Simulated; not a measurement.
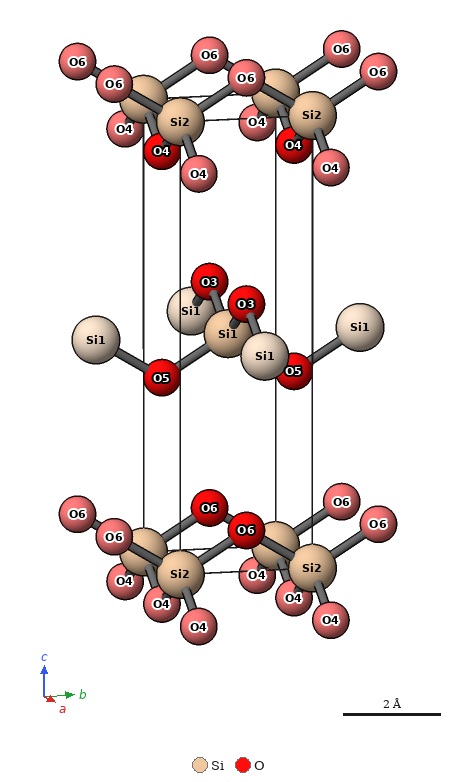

*The input geometry (ball-and-stick view of the cell of the calculation, seen slightly off an axis; neighbours outside the cell are drawn fainter; atoms are numbered from 1 in the order of the input).*

## Single-point calculation of SiO2

- system: SiO2 (P4₂/nmc, 6 atoms in the cell)
- method: DFT, PBE, plane waves, PAW, no spin polarisation

The structure was made by swapping elements on the sites of another compound; it need not be a known phase. Figures and captions count atoms from 1; the log counts them from 0 in places.

Input:
```yaml
crystal:
  lattice:
    - [2.8368920431, 0.0, 0.0]
    - [0.0, 2.8368920431, 0.0]
    - [0.0, 0.0, 9.5047176641]
  atoms:
    - { symbol: Si, position: [0.5, 0.5, 0.5] }
    - { symbol: Si, position: [0.0, 0.0, 0.0] }
    - { symbol: O, position: [0.0, 0.5, 0.590141426] }
    - { symbol: O, position: [0.5, 0.0, 0.909858574] }
    - { symbol: O, position: [0.5, 0.0, 0.409858574] }
    - { symbol: O, position: [0.0, 0.5, 0.090141426] }
basis:
  ecutwfc: 420
kpoints:
  mp_grid: { grid: [8, 8, 4] }
hamiltonian:
  xc: pbe
scf:
  occupations: { method: fermi_dirac, width: 0.005 }
  mixing: { algorithm: msr1, beta: 0.2, ndim: 16 }
output:
  forces: true
  eigenvalues: true
  stress: true
```

Hardware: 1 thread of Intel Xeon @ 2.50GHz (Skylake/Cascade Lake), 32 GiB of memory available, shared host.

Launched with:
```bash
dft run input.yaml --threads 1 --pin off --max-ram 2560MiB --backend cpu --events-out ev --progress --plain --runs-dir out
```

Output:
```
Engine: dft, x86_64-unknown-linux-gnu
Pseudopotentials: kind: paw
Pseudopotential: Si, paw, valence charge 4, recommended cutoff 420 eV (normal), Si.paw
Pseudopotential: O, paw, valence charge 6, recommended cutoff 420 eV (normal), O.paw
Functional definition: PBE
  parameter kappa = 0.804
  parameter beta = 0.06672455060314922
  exchange = pbe_x(kappa = kappa, mu = beta*pi^2/3)
  correlation = pbe_c(beta = beta)
Crystal: 6 atoms, lattice volume = 76.494 Å³
Basis set: ecut = 420 eV, 1515 PW (Γ), exchange–correlation on 40×40×128 points (8 copies of the dense FFT grid, shifted against one another)
Bands: 22, of which v1, the nominal top of the filled ones, is band 16 counted from 1 (15 counted from 0)
Symmetry: 16 space group operations
Space group: P42/nmc (ITA 137), of the structure as read, at distance tolerance 4.2e-5 Å
k-points: 45 of 256
Non-local potential: Si, projectors of the file, l = 0: 2, l = 1: 2, l = 2: 2
Non-local potential: O, projectors of the file, l = 0: 2, l = 1: 2, l = 2: 1
PAW form: soft (Blöchl's): semilocal exchange-correlation on the pseudo side does not see the compensation charge
PAW one-centre angular grid: Si, 110 points (default); XC on 64 Gauss nodes
PAW one-centre angular grid: O, 110 points (default); XC on 64 Gauss nodes
Initial density: superposition of atomic densities (neutral atoms: chi_scale 0, normalization atom), corrected by the library's trained network
Initial wavefunctions: pseudopotential atomic-orbital guess
Functional: x = pbe(κ = 0.804, μ = 0.2195149727645171), c = pbe(β = 0.06672455060314922)
SCF iter   1: F=—  HF=-3546.699990 eV  |F-HF|=—  |Δ(HF+E_count)|=         —  Δρ=1.89e-3  dr2=3.91e-3  ethr=1.77e-3  ⟨swp⟩=6.9  Hψ=5768  notcnv=0
preconditioner: auto → none  [insulator: Δε(μ)=5.017 eV  Ē_g=16.128 eV  σ=0.005 eV  W_gap=1.00  n_scr=18 (ndim 16)  ℏωp=24.0 eV  f_vac=0.178  D(μ)=0.00/eV (n_scr^D=0)  ε∞_Penn≈3.2]
SCF iter   2: F=—  HF=-3546.700764 eV  |F-HF|=—  |Δ(HF+E_count)|=   7.73e-4  Δρ=1.36e-3  dr2=1.42e-3  ethr=1.22e-5  ⟨swp⟩=2.3  Hψ=2012  notcnv=0  defer=90
SCF iter   3: F=—  HF=-3546.701215 eV  |F-HF|=—  |Δ(HF+E_count)|=   4.52e-4  Δρ=6.55e-4  dr2=1.64e-4  ethr=4.43e-6  ⟨swp⟩=2.5  Hψ=1681  notcnv=0
automatic band count: iteration 3 solves 20 bands in place of 22: the levels show a gap, and the empty bands left out lie too high to hold charge; the band table lists the bands solved (type scf.n_extra_bands for more)
SCF iter   4: F=—  HF=-3546.701352 eV  |F-HF|=—  |Δ(HF+E_count)|=   1.37e-4  Δρ=3.45e-4  dr2=3.14e-5  ethr=5.11e-7  ⟨swp⟩=2.1  Hψ=1610  notcnv=0
SCF iter   5: F=—  HF=-3546.701229 eV  |F-HF|=—  |Δ(HF+E_count)|=   1.23e-4  Δρ=6.59e-5  dr2=3.26e-6  ethr=9.80e-8  ⟨swp⟩=2.0  Hψ=1620  notcnv=0
SCF iter   6: F=—  HF=-3546.701231 eV  |F-HF|=—  |Δ(HF+E_count)|=   1.37e-6  Δρ=2.34e-5  dr2=3.18e-7  ethr=1.02e-8  ⟨swp⟩=2.1  Hψ=1384  notcnv=0
SCF iter   7: F=-3546.701230 eV  HF=-3546.701230 eV  |F-HF|=4.08e-8  |Δ(HF+E_count)|=   6.18e-8  Δρ=1.00e-5  dr2=5.23e-8  ethr=3.13e-10  ⟨swp⟩=4.6  Hψ=3241  notcnv=0
SCF 1 converged in 7 iterations: F = -3546.701230 eV  dr2 = 5.23e-8
  greatest PAW one-centre occupation: 0.864 electrons in one spin orbital (limit 2), on the O atom at site 3 (counted from 0), in its partial waves of l = 0
SCF converged after 7 iterations
Free energy (F): -3546.701230 eV
Harris-Foulkes:  -3546.701230 eV  (|F-HF|=4.08e-8)
Internal energy: -3546.701230 eV  (E = F + TS)
E sigma→0 (E₀):  -3546.701230 eV
Fermi energy:    4.952735 eV
--- Per-component energies (eV) ---
  E_band       = -136.683534
  E_kinetic    = 801.029488
  E_local      = -2066.270882  (includes V_loc(G=0)·N_el)
  E_nonlocal   = 239.159508
  E_hartree    = 757.374125
  E_xc         = -408.462769
  E_vxc        = -474.180093  (∫ρ·V_xc dr)
  E_paw        = -1660.674686  (= ΣΔE_a)
  E_vpaw       = -151.182303  (= ΣTr[D̂ρ^β])
  E_aug_tail   = 0.010103  (compensation charges beyond the density's cutoff)
  E_ewald      = -1208.866118
  E_smearing   = -0.000000  (= −TS)
  E_closure    = 0.000000  (closes the sum)
  Σ components = -3546.701230   (vs F -3546.701230, Δ=0.00e0)
--- Forces (eV/Å), atoms counted from 1 ---
  atom   1  Si     0.00000000     0.00000000     0.00000000
  atom   2  Si     0.00000000     0.00000000    -0.00000000
  atom   3  O      0.00000000     0.00000000    -0.00112810
  atom   4  O      0.00000000     0.00000000     0.00112810
  atom   5  O     -0.00000000     0.00000000     0.00112810
  atom   6  O     -0.00000000     0.00000000    -0.00112810
  max |Σ_I F_I| component: 3.33e-16 eV/Å
--- Stress (GPa, compression-positive) ---
        0.002297       0.000000       0.000000
        0.000000       0.002297       0.000000
        0.000000       0.000000       0.083311
  P = ⅓ Tr σ = 0.0293 GPa (0.293 kbar)
--- Band table (eV; the first three rows and the last of 45) ---
  k-point 0: bands = ["-17.1395", "-17.1032", "-14.6361", "-14.5747", "-1.6611", "-1.6611", "-1.6376", "-1.6376", "-1.2392", "-0.7547", "-0.0330", "0.6552", "2.0914", "2.0914", "2.1372", "2.1372", "7.4648", "8.5389", "9.2911", "9.4824"]
  k-point 1: bands = ["-17.1343", "-17.1086", "-14.6270", "-14.5836", "-1.6602", "-1.6602", "-1.6385", "-1.6385", "-1.1903", "-0.8660", "0.1065", "0.5739", "2.0934", "2.0934", "2.1348", "2.1348", "7.6004", "8.3512", "9.3205", "9.4577"]
  k-point 2: bands = ["-17.1216", "-17.1216", "-14.6052", "-14.6052", "-1.6592", "-1.6592", "-1.6394", "-1.6394", "-1.0526", "-1.0526", "0.3628", "0.3628", "2.0958", "2.0958", "2.1327", "2.1327", "7.9513", "7.9513", "9.3907", "9.3907"]
  k-point 44: bands = ["-14.7924", "-14.7924", "-14.7924", "-14.7924", "-5.6964", "-5.6964", "-2.4412", "-2.4412", "-1.1747", "-1.1747", "0.2923", "0.2923", "0.2923", "0.2923", "1.8525", "1.8525", "10.3093", "10.3093", "10.3093", "10.3093"]
```

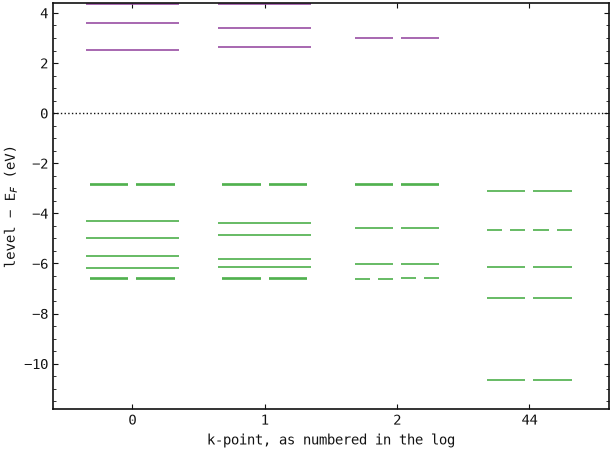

*Kohn–Sham levels near the Fermi level (dotted) at the few k-points that the log prints; levels within 0.02 eV of each other stand side by side.*

Among these points the highest filled and lowest empty levels are 5.33 eV apart; the gap on the full mesh, 5.03 eV, has an edge at a point that isn't printed.

Summary:

```json
{"quantity": "outcome", "value": "converged"}
{"quantity": "space group (tolerance 0.01 Å)", "value": "P4₂/nmc (137)"}
{"quantity": "electrons treated", "value": "32"}
{"quantity": "free energy", "value": "−3546.7012 eV"}
{"quantity": "Fermi energy", "value": "4.953 eV"}
{"quantity": "gap on the k-point mesh", "value": "5.03 eV"}
{"quantity": "pressure", "value": "0.03 GPa"}
{"quantity": "largest force (length of the vector)", "value": "0.001 eV/Å"}
{"quantity": "wall time", "value": "4.1 s"}
{"quantity": "peak memory", "value": "0.39 GiB"}
```

Remarks:

Settings chosen away from the usual ones: scf.mixing.algorithm set to msr1; scf.mixing.beta set to 0.2; scf.mixing.ndim set to 16; scf.occupations.method set to fermi_dirac (from gaussian); scf.occupations.width set to 0.005 (from 0.02).
